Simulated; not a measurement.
Hf₃N₂ (charge −6): single-point calculation

- system: Hf₃N₂ (5 atoms in the cell, total charge −6)
- method: DFT, PBE, plane waves, PAW, no spin polarisation

The structure derives from a Materials Project entry. Some settings of this run were made unusual or wrong on purpose.

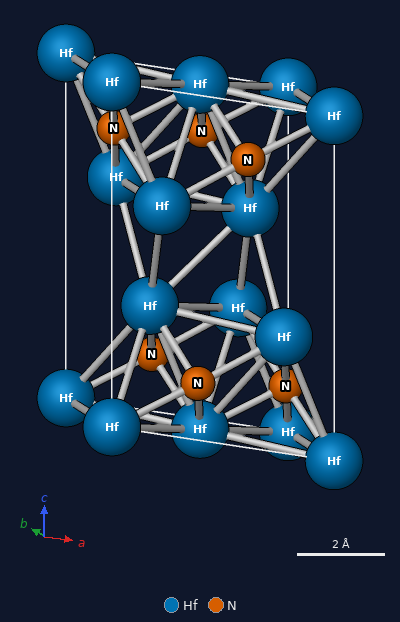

**Figure 1.** The input geometry (ball-and-stick view of the cell 2 times as large as that of the calculation, set on its symmetry axes, seen slightly off an axis). Near neighbours in the crystal (not all of them lie inside the picture): Hf has 12 Hf at 3.18 to 3.29 Å and 3 N at 2.30 to 2.33 Å; Hf has 12 Hf at 3.22 to 3.29 Å and 6 N at 2.27 to 2.29 Å; N has 6 Hf at 2.27 to 2.33 Å.

## What the run reported

```csv
quantity,value
outcome,converged
space group (tolerance 0.01 Å),C2/m (12)
electrons treated,94
free energy,−47806.1370 eV
Fermi energy,23.047 eV
gap on the k-point mesh,none (metallic)
pressure,−70.37 GPa
largest force (length of the vector),0.492 eV/Å
hardware,"1 thread of AMD EPYC (Zen 5), 64 GiB of memory available, shared host"
wall time,56 s
peak memory,1.4 GiB
```

## Diagnosis

The input was spoiled on purpose: a charge that the system can't hold (`total_charge`). The cell cannot bind or give up so many electrons; the background charge dominates. The program still converged, but the numbers can't be taken as results for the intended system.

## Input file
```yaml
crystal:
  lattice:
    - [1.6450202193, 0.9752679298, 7.9484688139]
    - [-1.6450202193, 0.9752679298, 7.9484688139]
    - [0.0, -1.7880588506, 7.929349062]
  atoms:
    - { symbol: Hf, position: [0.7743075284, 0.7743075284, 0.7884325191] }
    - { symbol: Hf, position: [0.2256924716, 0.2256924716, 0.2115674809] }
    - { symbol: Hf, position: [0.0, 0.0, 0.0] }
    - { symbol: "N", position: [0.6130603261, 0.6130603261, 0.6093980139] }
    - { symbol: "N", position: [0.3869396739, 0.3869396739, 0.3906019861] }
basis:
  ecutwfc: 420
kpoints:
  mp_grid: { grid: [12, 12, 12] }
hamiltonian:
  xc: pbe
scf:
  occupations: { method: gaussian, width: 0.1 }
  max_iter: 100
output:
  forces: true
  eigenvalues: true
  stress: true
total_charge: -6
```

Launch command:
```bash
dft run input.yaml --threads 1 --pin off --max-ram 2560MiB --backend cpu --events-out ev --progress --plain --runs-dir out
```

## Log
```
basis.fft_grid_basis auto: the FFT boxes are laid along the combinations [[1, 0, -1], [0, 1, -1], [0, 0, 1]] of the cell's own vectors, 3.216, 3.216 and 8.128 Å long. The dense box has 24×24×60 points. Along the cell's own vectors, as sized, it would have 60×60×60, 6.25 times as many. basis.fft_grid_basis: typed keeps the cell's own vectors: state it where this run's energies or levels are differenced outside the engine with another run's, or held beside a run that keeps those vectors.
Engine: dft, x86_64-unknown-linux-gnu
Pseudopotentials: kind: paw
Pseudopotential: Hf, paw, valence charge 26, recommended cutoff 420 eV (normal), Hf.paw
Pseudopotential: N, paw, valence charge 5, recommended cutoff 420 eV (normal), N.paw
Functional definition: PBE
  parameter kappa = 0.804
  parameter beta = 0.06672455060314922
  exchange = pbe_x(kappa = kappa, mu = beta*pi^2/3)
  correlation = pbe_c(beta = beta)
Crystal: 5 atoms, lattice volume = 72.202 Å³
Basis set: ecut = 420 eV, 1447 PW (Γ), FFT grids on a1−a3, a2−a3, a3, exchange–correlation on 48×48×120 points (8 copies of the dense FFT grid, shifted against one another)
Bands: 57, of which v1, the nominal top of the filled ones, is band 47 counted from 1 (46 counted from 0)
Symmetry: 4 space group operations
Space group: C2/m (ITA 12), of the structure as read, at distance tolerance 4.2e-5 Å
k-points: 476 of 1728
Non-local potential: Hf, projectors of the file, l = 0: 3, l = 1: 2, l = 2: 2, l = 3: 3
Non-local potential: N, projectors of the file, l = 0: 2, l = 1: 2, l = 2: 1
PAW form: soft (Blöchl's): semilocal exchange-correlation on the pseudo side does not see the compensation charge
PAW one-centre angular grid: Hf, 590 points (default); XC on 64 Gauss nodes
PAW one-centre angular grid: N, 110 points (default); XC on 64 Gauss nodes
Initial density: superposition of atomic densities (neutral atoms scaled as one to the charged cell's electrons: chi_scale 0, normalization atom), corrected by the library's trained network
Initial wavefunctions: pseudopotential atomic-orbital guess
Functional: x = pbe(κ = 0.804, μ = 0.2195149727645171), c = pbe(β = 0.06672455060314922)
SCF iter   1: F=—  HF=-47870.903332 eV  |F-HF|=—  |Δ(HF+E_count)|=         —  Δρ=8.09e-1  dr2=5.94e2  ethr=1.77e-3  ⟨swp⟩=6.0  Hψ=113903  notcnv=0  defer=30
preconditioner: auto → Kerker (q_TF=auto, 2.851 Å⁻¹)  [metal: Δε(μ)=0.000 eV  Ē_g=11.622 eV  σ=0.100 eV  W_gap=0.00  n_scr=30 (ndim 8)  ℏωp=41.0 eV  f_vac=0.000  D(μ)=20.31/eV (n_scr^D=452)]
SCF iter   2: F=—  HF=-47838.045981 eV  |F-HF|=—  |Δ(HF+E_count)|=    3.29e1  Δρ=4.49e-1  dr2=1.93e2  ethr=1.77e-3  ⟨swp⟩=4.1  Hψ=65073  notcnv=0  defer=931
SCF iter   3: F=—  HF=-47821.788740 eV  |F-HF|=—  |Δ(HF+E_count)|=    1.63e1  Δρ=2.36e-1  dr2=5.62e1  ethr=1.77e-3  ⟨swp⟩=4.4  Hψ=89379  notcnv=0  defer=771
SCF iter   4: F=—  HF=-47817.333844 eV  |F-HF|=—  |Δ(HF+E_count)|=    4.45e0  Δρ=1.69e-1  dr2=2.94e1  ethr=1.77e-3  ⟨swp⟩=2.9  Hψ=59066  notcnv=0  defer=817
SCF iter   5: F=—  HF=-47809.377403 eV  |F-HF|=—  |Δ(HF+E_count)|=    7.96e0  Δρ=1.15e-1  dr2=1.35e1  ethr=1.77e-3  ⟨swp⟩=4.0  Hψ=71358  notcnv=0  defer=836
SCF iter   6: F=—  HF=-47809.497071 eV  |F-HF|=—  |Δ(HF+E_count)|=   1.20e-1  Δρ=8.88e-2  dr2=6.50e0  ethr=1.77e-3  ⟨swp⟩=2.5  Hψ=58196  notcnv=0  defer=858
SCF iter   7: F=—  HF=-47807.748770 eV  |F-HF|=—  |Δ(HF+E_count)|=    1.75e0  Δρ=6.13e-2  dr2=3.50e0  ethr=1.77e-3  ⟨swp⟩=2.1  Hψ=56600  notcnv=0  defer=795
SCF iter   8: F=—  HF=-47806.786039 eV  |F-HF|=—  |Δ(HF+E_count)|=   9.63e-1  Δρ=3.85e-2  dr2=9.81e-1  ethr=1.77e-3  ⟨swp⟩=2.1  Hψ=51297  notcnv=0  defer=803
SCF iter   9: F=—  HF=-47806.156620 eV  |F-HF|=—  |Δ(HF+E_count)|=   6.29e-1  Δρ=5.83e-3  dr2=1.82e-1  ethr=1.04e-3  ⟨swp⟩=3.1  Hψ=66035  notcnv=0  defer=802
SCF iter  10: F=—  HF=-47806.154614 eV  |F-HF|=—  |Δ(HF+E_count)|=   2.01e-3  Δρ=6.41e-3  dr2=3.08e-2  ethr=1.93e-4  ⟨swp⟩=2.0  Hψ=30785  notcnv=0  defer=799
SCF iter  11: F=—  HF=-47806.137869 eV  |F-HF|=—  |Δ(HF+E_count)|=   1.67e-2  Δρ=9.77e-4  dr2=1.89e-3  ethr=3.27e-5  ⟨swp⟩=2.8  Hψ=52063  notcnv=0  defer=790
SCF iter  12: F=—  HF=-47806.137261 eV  |F-HF|=—  |Δ(HF+E_count)|=   6.08e-4  Δρ=6.70e-4  dr2=2.96e-4  ethr=2.01e-6  ⟨swp⟩=2.0  Hψ=48712  notcnv=0  defer=790
SCF iter  13: F=—  HF=-47806.136955 eV  |F-HF|=—  |Δ(HF+E_count)|=   3.06e-4  Δρ=5.89e-5  dr2=3.70e-6  ethr=3.15e-7  ⟨swp⟩=2.8  Hψ=50049  notcnv=0  defer=790
SCF iter  14: F=—  HF=-47806.136957 eV  |F-HF|=—  |Δ(HF+E_count)|=   1.79e-6  Δρ=1.16e-5  dr2=8.80e-8  ethr=1.06e-10  ⟨swp⟩=12.7  Hψ=190432  notcnv=0
SCF iter  15: F=-47806.136957 eV  HF=-47806.136957 eV  |F-HF|=4.84e-9  |Δ(HF+E_count)|=   1.30e-8  Δρ=2.85e-6  dr2=8.38e-9  ethr=9.36e-11  ⟨swp⟩=3.5  Hψ=114059  notcnv=0
SCF 1 converged in 15 iterations: F = -47806.136957 eV  dr2 = 8.38e-9
  greatest PAW one-centre occupation: 0.998 electrons in one spin orbital (limit 2), on the Hf atom at site 2 (counted from 0), in its partial waves of l = 3
```

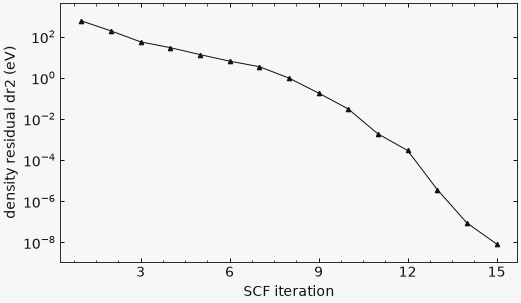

**Figure 2.** Convergence of the self-consistent field: density residual dr2 against the SCF iteration. The residual falls at every step.

```
SCF converged after 15 iterations
Free energy (F): -47806.136957 eV
Harris-Foulkes:  -47806.136957 eV  (|F-HF|=4.84e-9)
Internal energy: -47806.118268 eV  (E = F + TS)
E sigma→0 (E₀):  -47806.127612 eV
Entropy (-TS):   -0.018690 eV (-3.738 meV/atom)
Fermi energy:    23.046698 eV
--- Per-component energies (eV) ---
  E_band       = 428.837959
  E_kinetic    = 1694.893920
  E_local      = -15096.060839  (includes V_loc(G=0)·N_el)
  E_nonlocal   = -3627.926844
  E_hartree    = 7161.337806
  E_xc         = -1097.260413
  E_vxc        = -1052.773605  (∫ρ·V_xc dr)
  E_paw        = -21060.217433  (= ΣΔE_a)
  E_vpaw       = 4188.038511  (= ΣTr[D̂ρ^β])
  E_aug_tail   = 0.000203  (compensation charges beyond the density's cutoff)
  E_ewald      = -15780.884667
  E_smearing   = -0.018690  (= −TS)
  E_closure    = 0.000000  (closes the sum)
  E_deformation_potential = -170.203849  (in the stress; not in F)
  Σ components = -47806.136957   (vs F -47806.136957, Δ=0.00e0)
--- Forces (eV/Å), atoms counted from 1 ---
  atom   1  Hf     0.00000000    -0.06874589    -0.48716847
  atom   2  Hf     0.00000000     0.06874589     0.48716847
  atom   3  Hf     0.00000000     0.00000000     0.00000000
  atom   4  N      0.00000000    -0.13043499    -0.15465562
  atom   5  N      0.00000000     0.13043499     0.15465562
  max |Σ_I F_I| component: 5.55e-17 eV/Å
--- Stress (GPa, compression-positive) ---
      -69.150992       0.000000       0.000000
        0.000000     -70.970763       0.523989
        0.000000       0.523989     -70.974724
  P = ⅓ Tr σ = -70.3655 GPa (-703.655 kbar)
--- Band table (eV; the first three rows and the last of 476) ---
  k-point 0: bands = ["-41.3329", "-40.6075", "-40.5802", "-10.3465", "-9.8546", "-9.7986", "-9.6032", "-9.1233", "-9.0794", "-9.0325", "-9.0148", "-8.9865", "3.8137", "5.2285", "9.0525", "9.0569", "9.0615", "9.1200", "9.1289", "9.1346", "9.1684", "9.7444", "9.7611", "9.7617", "9.7641", "9.7715", "9.7753", "9.7934", "9.7977", "9.8179", "9.8208", "9.8224", "9.8259", "9.8555", "9.8568", "12.3662", "15.1119", "15.1766", "15.3757", "16.7659", "16.8566", "17.0236", "20.5311", "20.8088", "20.9954", "21.4572", "22.0348", "22.4374", "22.5255", "22.7337", "22.8155", "23.3833", "24.3387", "24.4162", "24.8733", "26.1771", "26.3370"]
  k-point 1: bands = ["-41.3303", "-40.6047", "-40.5781", "-10.3335", "-9.8665", "-9.8601", "-9.5780", "-9.1385", "-9.0914", "-9.0614", "-9.0327", "-9.0238", "3.9229", "5.2153", "9.0557", "9.0574", "9.0663", "9.1224", "9.1284", "9.1307", "9.1626", "9.7493", "9.7580", "9.7641", "9.7705", "9.7739", "9.7746", "9.7964", "9.7999", "9.8164", "9.8165", "9.8219", "9.8260", "9.8506", "9.8519", "12.5593", "14.8064", "15.2271", "15.6720", "16.1450", "16.7579", "17.3777", "19.9557", "20.8641", "21.1600", "21.5088", "21.9741", "22.2011", "22.8767", "23.0198", "23.1842", "23.7445", "24.2347", "24.4429", "24.8687", "25.8024", "26.4615"]
  k-point 2: bands = ["-41.3230", "-40.5970", "-40.5725", "-10.2979", "-10.0077", "-9.8989", "-9.5282", "-9.2180", "-9.1568", "-9.1239", "-9.0990", "-9.0483", "4.2164", "5.1759", "9.0611", "9.0644", "9.0777", "9.1215", "9.1273", "9.1294", "9.1476", "9.7543", "9.7634", "9.7701", "9.7750", "9.7808", "9.7815", "9.8030", "9.8042", "9.8100", "9.8137", "9.8190", "9.8244", "9.8387", "9.8393", "13.0871", "14.5023", "15.1631", "15.3364", "16.0115", "16.5250", "17.6556", "19.1631", "20.3901", "21.6309", "21.8094", "22.2615", "22.3663", "22.6352", "23.6515", "23.9338", "23.9932", "24.5786", "24.7590", "24.8508", "25.2575", "27.1311"]
  k-point 475: bands = ["-41.3329", "-40.6080", "-40.5797", "-10.3785", "-9.8547", "-9.7989", "-9.4666", "-9.2294", "-9.0784", "-9.0313", "-9.0158", "-8.9880", "3.8825", "5.1397", "9.0526", "9.0534", "9.0571", "9.1196", "9.1289", "9.1346", "9.1684", "9.7258", "9.7660", "9.7663", "9.7673", "9.7699", "9.7705", "9.7948", "9.8111", "9.8198", "9.8198", "9.8228", "9.8234", "9.8554", "9.8568", "12.7315", "14.1712", "15.2096", "15.4128", "16.7861", "16.9427", "18.3572", "19.1185", "20.6816", "21.1072", "21.4881", "21.7202", "22.9975", "23.0525", "23.3442", "23.4572", "23.8629", "24.0019", "24.2545", "24.3492", "24.3751", "24.9807"]
```
